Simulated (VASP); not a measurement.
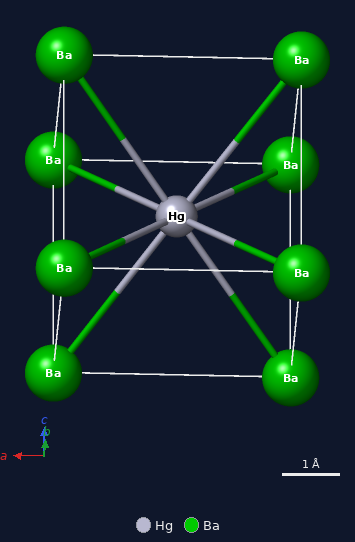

Fig. 1: The structure as given in the input (ball-and-stick view of the cell of the calculation, seen at an oblique angle). Near neighbours in the crystal (not all of them lie inside the picture): Hg has 8 Ba at 3.61 to 3.63 Å; Ba has 8 Hg at 3.61 to 3.63 Å.

## Tune calculation of BaHg

System: BaHg (Pm, 2 atoms in the cell).
Method: Kohn-Sham DFT of a periodic cell, PBE, VASP PAW PBE potentials, recommended, no spin polarisation (VASP 6.6.1).

The structure derives from a Materials Project entry. It belongs to a series of runs on one base structure; here: tuning of ALGO.

INCAR
```
SYSTEM = BaHg
PREC     = Accurate       ! precision mode
ENCUT    = 520            ! plane-wave cutoff, eV
EDIFF    = 1E-6           ! SCF threshold, eV
ISMEAR   = 1              ! smearing method
SIGMA    = 0.1            ! smearing width, eV
LREAL    = .FALSE.        ! projectors in reciprocal space
LASPH    = .TRUE.         ! aspherical terms in the spheres
NELM     = 100            ! most SCF steps
ALGO     = Normal         ! electronic algorithm
ISIF     = 2              ! what is computed and relaxed
LWAVE    = .FALSE.        ! write WAVECAR
LCHARG   = .FALSE.        ! write CHGCAR
GGA      = PE             ! functional
NBANDS   = 18             ! bands
```

KPOINTS
```
regular mesh
0
G
  5 5 5
  0 0 0
```

POSCAR
```
BaHg
1.0
    4.1787600400      0.0000000000      0.0000000000
    0.0000000000      4.1787600400      0.0000000000
    0.0000000000      0.0000000000      4.1787600400
Hg Ba
1 1
Direct
    0.5015680000      0.4968130000      0.4985410000
   -0.0018480000     -0.0045300000     -0.0014360000
```

Hardware: 1 thread of Intel Xeon (Granite Rapids), 64 GiB of memory available, shared host.

Launch command:
```bash
cat potpaw_PBE.64/Hg/POTCAR potpaw_PBE.64/Ba_sv/POTCAR > POTCAR
mpirun -np 1 vasp_std > vasp.out
```

Summary

| quantity | value |
| --- | --- |
| outcome | converged |
| space group (tolerance 0.01 Å) | Pm (6) |
| wall time | 2.2 min |

Notes

Spin–orbit coupling is left out, which matters for Hg.
